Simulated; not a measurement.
Run report: GaP, single-point calculation

- system: GaP (P1, 8 atoms in the cell)
- method: DFT r2SCAN, scalar-relativistic, plane waves, PAW, no spin polarisation

The structure derives from an entry of the Crystallography Open Database. It belongs to a series of runs on one base structure; here: all atoms moved at random (sigma 0.3 A a component). Figures and captions count atoms from 1; the log counts them from 0 in places.

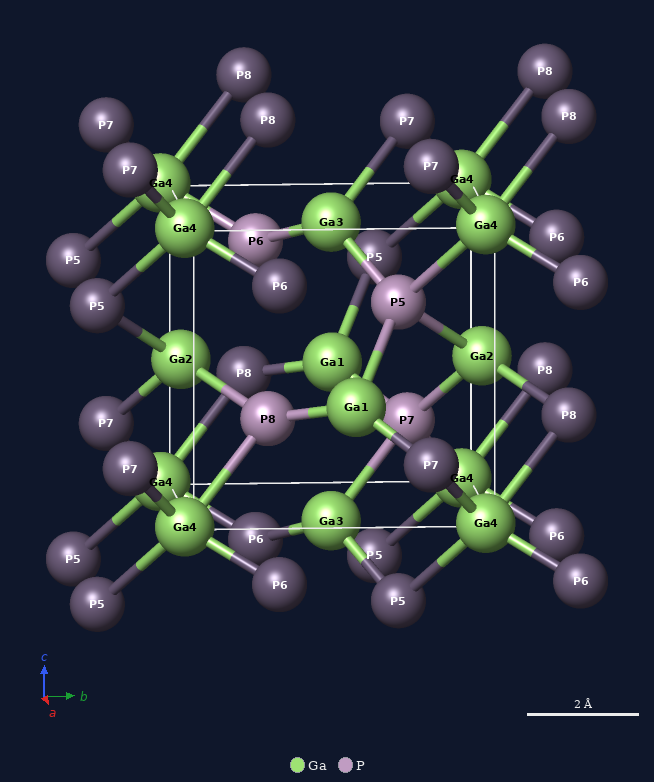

**Figure 1.** The structure as given in the input (ball-and-stick view of the cell of the calculation, seen at an oblique angle; neighbours outside the cell are drawn fainter; atoms are numbered from 1 in the order of the input). Near neighbours in the crystal (not all of them lie inside the picture): Ga has 3 P at 1.92 to 2.57 Å; Ga has 4 P at 2.06 to 2.70 Å; P has 4 Ga at 1.92 to 2.70 Å; P has 2 Ga at 2.06 to 2.24 Å; P has 3 Ga at 1.96 to 2.63 Å.

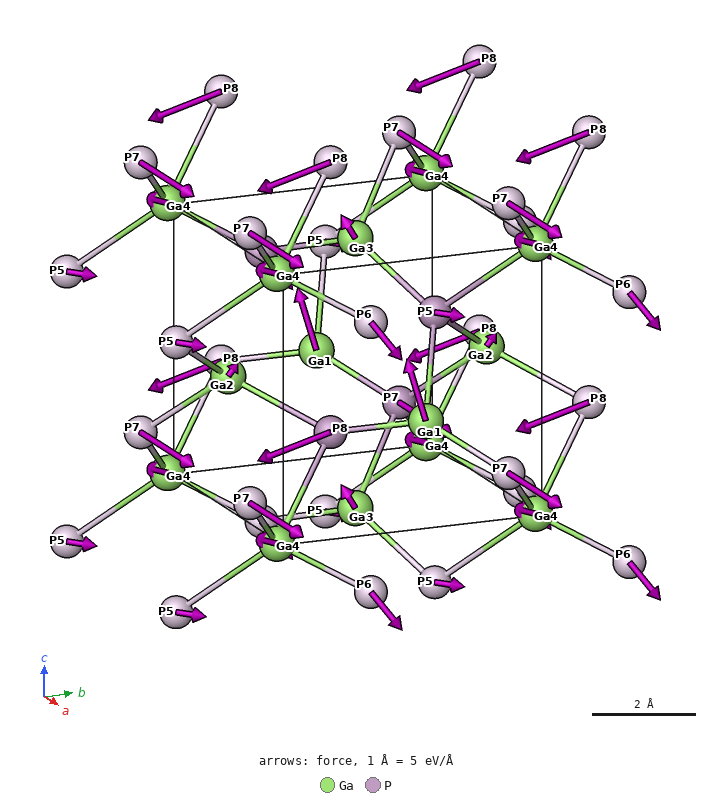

**Figure 2.** Forces on the atoms as pink arrows (ball-and-stick view of the cell of the calculation, seen slightly off an axis; neighbours outside the cell are drawn fainter; atoms are numbered from 1 in the order of the input). The largest act on P8 (8.41 eV/Å); P7 (8.09 eV/Å); Ga1 (6.43 eV/Å); P6 (4.91 eV/Å), among others. The geometry is not a stationary point of this energy.

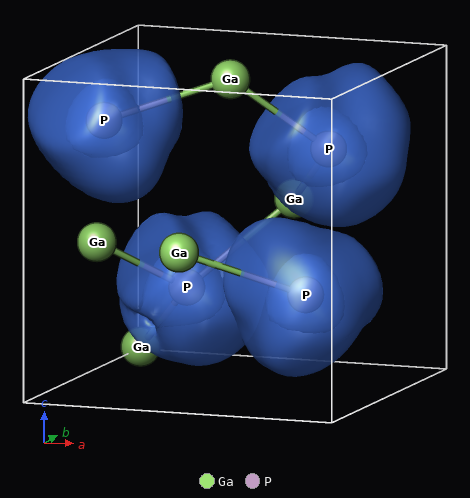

**Figure 3.** Isosurface of the electron localisation function at 0.65 (blue), seen slightly off an axis. Only the valence region is drawn (cores and ρ < 0.01 e/Å³ removed). Sticks mark near contacts. The outline is the cell set on symmetry axes. Profiles from the grid: Ga–P (1.92 Å): the ELF peaks at about 0.85 between the atoms, as expected for localised, shared-pair bonding. Ga–P (1.96 Å): the ELF peaks at about 0.85 between the atoms, which marks localised, shared-pair bonding. The fields are those of the smooth PAW valence density.

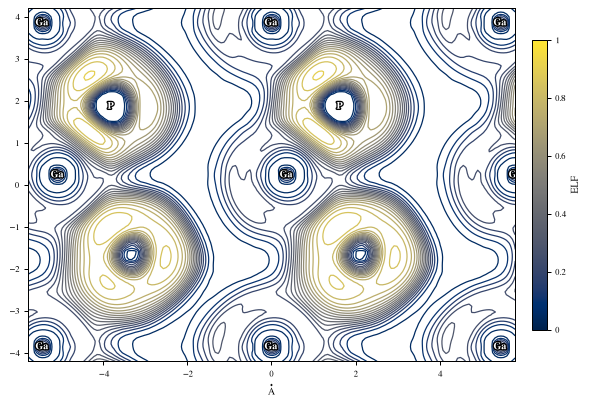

**Figure 4.** Electron localisation function on the (110) plane of the conventional cell. Atoms in the plane: Ga and P.

The input that produced these results follows, with the program's output.

## Input
```yaml
crystal:
  lattice:
    - [5.4505, 0.0, 0.0]
    - [0.0, -5.4505, 0.0]
    - [0.0, 0.0, -5.4505]
  atoms:
    - { symbol: Ga, position: [0.0380950196, 0.5363585947, 0.4091507365] }
    - { symbol: Ga, position: [0.5062877217, -0.0036743132, 0.4958712244] }
    - { symbol: Ga, position: [0.486203115, 0.4968737482, -0.0533999675] }
    - { symbol: Ga, position: [0.0189520752, -0.0319451887, 0.0130055617] }
    - { symbol: P, position: [0.7288186802, 0.70104794, 0.7127532752] }
    - { symbol: P, position: [0.1599768047, 0.2718904622, 0.8371262378] }
    - { symbol: P, position: [0.2428886158, 0.7693931618, 0.2440766807] }
    - { symbol: P, position: [0.8187779679, 0.2600555949, 0.3414162512] }
basis:
  ecutwfc: 500
kpoints:
  mp_grid: { grid: [6, 6, 6] }
hamiltonian:
  xc: r2scan
scf:
  occupations: { method: gaussian, width: 0.05 }
output:
  forces: true
  stress: true
  eigenvalues: true
  write_density: true
  write_potential: true
  elf: true
  volumetric_format: npy
```

Command:
```bash
dft run input.yaml --threads 2 --pin off --max-ram 5120MiB --backend cpu --events-out ev --progress --plain --runs-dir out
```

## What the program printed
```
Engine: dft, aarch64-unknown-linux-gnu
Pseudopotentials: kind: paw
Pseudopotential: Ga, paw, valence charge 13, recommended cutoff 500 eV (meta_gga), Ga.paw
Pseudopotential: P, paw, valence charge 5, recommended cutoff 500 eV (meta_gga), P.paw
Functional definition: r2SCAN
  parameter k0 = 0.174
  parameter k1 = 0.065
  parameter a1 = 4.9479
  exchange = r2scan_x(k0 = k0, k1 = k1, a1 = a1)
  correlation = r2scan_c
Crystal: 8 atoms, lattice volume = 161.923 Å³
Basis set: ecut = 500 eV, 4067 PW (Γ), exchange–correlation on 160×160×160 points (64 copies of the dense FFT grid, shifted against one another)
Bands: 44, of which v1, the nominal top of the filled ones, is band 36 counted from 1 (35 counted from 0)
Symmetry: 1 space group operations
Space group: P1 (ITA 1), of the structure as read, at distance tolerance 5.5e-5 Å
k-points: 112 of 216 (time reversal used)
Non-local potential: Ga, projectors of the file, l = 0: 2, l = 1: 2, l = 2: 3, l = 3: 1
Non-local potential: P, projectors of the file, l = 0: 2, l = 1: 2, l = 2: 2
PAW form: soft (Blöchl's): semilocal exchange-correlation on the pseudo side does not see the compensation charge
PAW frozen core: Ga, regenerated for the run's functional (the file was generated under x = pbe(κ = 0.804, μ = 0.2195149727645171), c = pbe(β = 0.06672455060314922))
PAW frozen core: P, regenerated for the run's functional (the file was generated under x = pbe(κ = 0.804, μ = 0.2195149727645171), c = pbe(β = 0.06672455060314922))
PAW one-centre angular grid: Ga, 590 points (default); XC on 160 Gauss nodes
PAW one-centre angular grid: P, 302 points (default); XC on 160 Gauss nodes
Initial density: superposition of atomic densities (neutral atoms: chi_scale 0, normalization atom), corrected by the library's trained network
Initial wavefunctions: pseudopotential atomic-orbital guess
Functional: x = r2scan, c = r2scan; τ floored in thin density (d = 2e-4 eV/Å³)
SCF iter   1: F=—  HF=-18194.408672 eV  |F-HF|=—  |Δ(HF+E_count)|=         —  Δρ=8.56e-3  dr2=8.21e-2  dr2_τ=5.17e-2  ethr=1.77e-3  ⟨swp⟩=9.3  Hψ=25196  notcnv=0  defer=3
preconditioner: auto → Resta (q_TF=auto, 2.384 Å⁻¹)  ε∞=3.9  [insulator: Δε(μ)=0.341 eV  Ē_g=14.472 eV  σ=0.050 eV  W_gap=1.00  n_scr=32 (ndim 8)  ℏωp=24.8 eV  f_vac=0.005  D(μ)=0.00/eV (n_scr^D=0)  ε∞_Penn≈3.9]
SCF iter   2: F=—  HF=-18194.456962 eV  |F-HF|=—  |Δ(HF+E_count)|=   4.83e-2  Δρ=3.20e-3  dr2=1.28e-2  dr2_τ=3.81e-4  ethr=1.14e-4  ⟨swp⟩=2.9  Hψ=10818  notcnv=0  defer=285
SCF iter   3: F=—  HF=-18194.456995 eV  |F-HF|=—  |Δ(HF+E_count)|=   3.24e-5  Δρ=2.20e-3  dr2=4.73e-3  dr2_τ=6.07e-5  ethr=1.77e-5  ⟨swp⟩=2.0  Hψ=8115  notcnv=0  defer=285
SCF iter   4: F=—  HF=-18194.457634 eV  |F-HF|=—  |Δ(HF+E_count)|=   6.39e-4  Δρ=3.05e-4  dr2=1.46e-4  dr2_τ=8.29e-6  ethr=6.57e-6  ⟨swp⟩=3.0  Hψ=8829  notcnv=0  defer=285
SCF iter   5: F=—  HF=-18194.457685 eV  |F-HF|=—  |Δ(HF+E_count)|=   5.15e-5  Δρ=1.05e-4  dr2=1.80e-5  dr2_τ=4.55e-7  ethr=2.03e-7  ⟨swp⟩=2.0  Hψ=8675  notcnv=0  defer=285
SCF iter   6: F=—  HF=-18194.457698 eV  |F-HF|=—  |Δ(HF+E_count)|=   1.30e-5  Δρ=5.01e-5  dr2=3.11e-6  dr2_τ=6.22e-8  ethr=2.49e-8  ⟨swp⟩=2.0  Hψ=8732  notcnv=0  defer=285
SCF iter   7: F=—  HF=-18194.457696 eV  |F-HF|=—  |Δ(HF+E_count)|=   2.62e-6  Δρ=1.34e-5  dr2=2.95e-7  dr2_τ=1.29e-8  ethr=4.32e-9  ⟨swp⟩=2.0  Hψ=8776  notcnv=0  defer=285
SCF iter   8: F=-18194.457696 eV  HF=-18194.457696 eV  |F-HF|=2.43e-8  |Δ(HF+E_count)|=   1.68e-7  Δρ=5.07e-6  dr2=4.79e-8  dr2_τ=1.93e-9  ethr=1.39e-10  ⟨swp⟩=18.0  Hψ=41228  notcnv=0
SCF 1 converged in 8 iterations: F = -18194.457696 eV  dr2 = 4.79e-8
  greatest PAW one-centre occupation: 0.994 electrons in one spin orbital (limit 2), on the Ga atom at site 0 (counted from 0), in its partial waves of l = 2
SCF converged after 8 iterations
Free energy (F): -18194.457696 eV
Harris-Foulkes:  -18194.457696 eV  (|F-HF|=2.43e-8)
Internal energy: -18194.457696 eV  (E = F + TS)
E sigma→0 (E₀):  -18194.457696 eV
Fermi energy:    7.601597 eV
--- Per-component energies (eV) ---
  E_band       = -293.477425
  E_kinetic    = 750.227617
  E_local      = -8963.601533  (includes V_loc(G=0)·N_el)
  E_nonlocal   = 1839.905970
  E_hartree    = 4138.473010
  E_xc         = -487.386703
  E_vxc        = -504.268499  (∫ρ·V_xc dr)
  E_paw        = -10311.373125  (= ΣΔE_a)
  E_vpaw       = -1717.285587  (= ΣTr[D̂ρ^β])
  E_aug_tail   = -0.000156  (compensation charges beyond the density's cutoff)
  E_vtau       = 24.601114  (kinetic-family band-sum trace: ∫τ·v_τ [+ j·A + Jᵃ·Aᵃ] dr)
  E_ewald      = -5157.727127
  E_core_change = -2.975648  (= ΣΔE_core)
  E_smearing   = -0.000000  (= −TS)
  E_closure    = -0.000000  (closes the sum)
  Σ components = -18194.457696   (vs F -18194.457696, Δ=0.00e0)
--- Forces (eV/Å), atoms counted from 1 ---
  atom   1  Ga    -1.81898298     1.27364946    -6.03628318
  atom   2  Ga    -0.12676391    -1.16325787    -1.34392498
  atom   3  Ga    -0.47844241     1.37396467    -2.48604450
  atom   4  Ga    -4.60016626     0.11877012     0.68526239
  atom   5  P      2.16824602    -2.36540481     0.18149123
  atom   6  P      2.48019950    -2.31339602     3.54417330
  atom   7  P      7.46181090    -2.54923911     1.80987366
  atom   8  P     -5.08581998     5.62492117     3.64548030
  max |Σ_I F_I| component: 8.09e-5 eV/Å
--- Stress (GPa, compression-positive) ---
       11.290541     -10.957106       1.087862
      -10.957106      19.706879      -9.797992
        1.087861      -9.797990       6.785472
  P = ⅓ Tr σ = 12.5943 GPa (125.943 kbar)
--- Band table (eV; the first three rows and the last of 112) ---
  k-point 0: bands = ["-9.7826", "-9.3649", "-9.1296", "-8.9957", "-8.9737", "-8.7234", "-8.6633", "-8.4989", "-8.4064", "-8.3996", "-8.3720", "-8.3564", "-8.3428", "-8.3169", "-8.3009", "-8.2912", "-8.2851", "-8.2678", "-8.2447", "-8.2144", "-6.3645", "-3.9776", "-3.2286", "-3.0358", "-0.5746", "0.0390", "0.5975", "3.1962", "3.4841", "3.9400", "4.2207", "4.3923", "4.9997", "5.6617", "6.6115", "7.2841", "8.0248", "8.1825", "8.7483", "9.1137", "9.2051", "9.3088", "10.2115", "10.9785"]
  k-point 1: bands = ["-9.7814", "-9.3644", "-9.1289", "-8.9952", "-8.9730", "-8.7227", "-8.6656", "-8.4986", "-8.4060", "-8.3985", "-8.3720", "-8.3550", "-8.3410", "-8.3181", "-8.3037", "-8.2915", "-8.2864", "-8.2685", "-8.2460", "-8.2151", "-6.2684", "-4.1636", "-3.3579", "-2.9387", "-0.5083", "0.0134", "0.9823", "3.0519", "3.3621", "3.7841", "3.9672", "4.3260", "5.0182", "5.6027", "6.6609", "6.9436", "7.8525", "8.4574", "8.9379", "9.2037", "9.5359", "10.0625", "10.4380", "10.9455"]
  k-point 2: bands = ["-9.7791", "-9.3635", "-9.1276", "-8.9943", "-8.9718", "-8.7212", "-8.6704", "-8.4981", "-8.4053", "-8.3961", "-8.3717", "-8.3514", "-8.3358", "-8.3218", "-8.3109", "-8.2929", "-8.2879", "-8.2692", "-8.2487", "-8.2166", "-6.0052", "-4.6560", "-3.3985", "-2.8604", "-0.3689", "0.0219", "1.6709", "2.8684", "3.0672", "3.3699", "3.8139", "4.2602", "5.0462", "5.4950", "5.8550", "6.4862", "8.1214", "9.0008", "9.4699", "9.7626", "10.2174", "10.9860", "11.1638", "11.4885"]
  k-point 111: bands = ["-9.7706", "-9.3671", "-9.1264", "-8.9977", "-8.9713", "-8.7223", "-8.6658", "-8.5002", "-8.4066", "-8.4043", "-8.3660", "-8.3538", "-8.3337", "-8.3246", "-8.3218", "-8.2974", "-8.2822", "-8.2665", "-8.2477", "-8.2119", "-5.2161", "-4.3400", "-3.8280", "-3.7788", "-0.8999", "-0.4151", "0.6162", "1.1618", "3.9581", "4.6171", "5.1237", "5.6496", "6.0199", "6.2737", "7.0746", "7.1997", "8.1275", "8.7517", "9.0314", "9.2339", "10.1124", "10.4922", "11.2060", "11.6641"]
```

## Results in brief

| quantity | value |
| --- | --- |
| outcome | converged |
| space group (tolerance 0.01 Å) | P1 (1) |
| electrons treated | 72 |
| free energy | −18194.4577 eV |
| Fermi energy | 7.602 eV |
| gap on the k-point mesh | 0.34 eV |
| pressure | 12.59 GPa |
| largest force (length of the vector) | 8.414 eV/Å |
| hardware | 2 threads of Arm Neoverse V1, 24 GiB of memory available, shared host |
| wall time | 2.2 min (CPU time 4.3 min) |
| peak memory | 1.1 GiB |
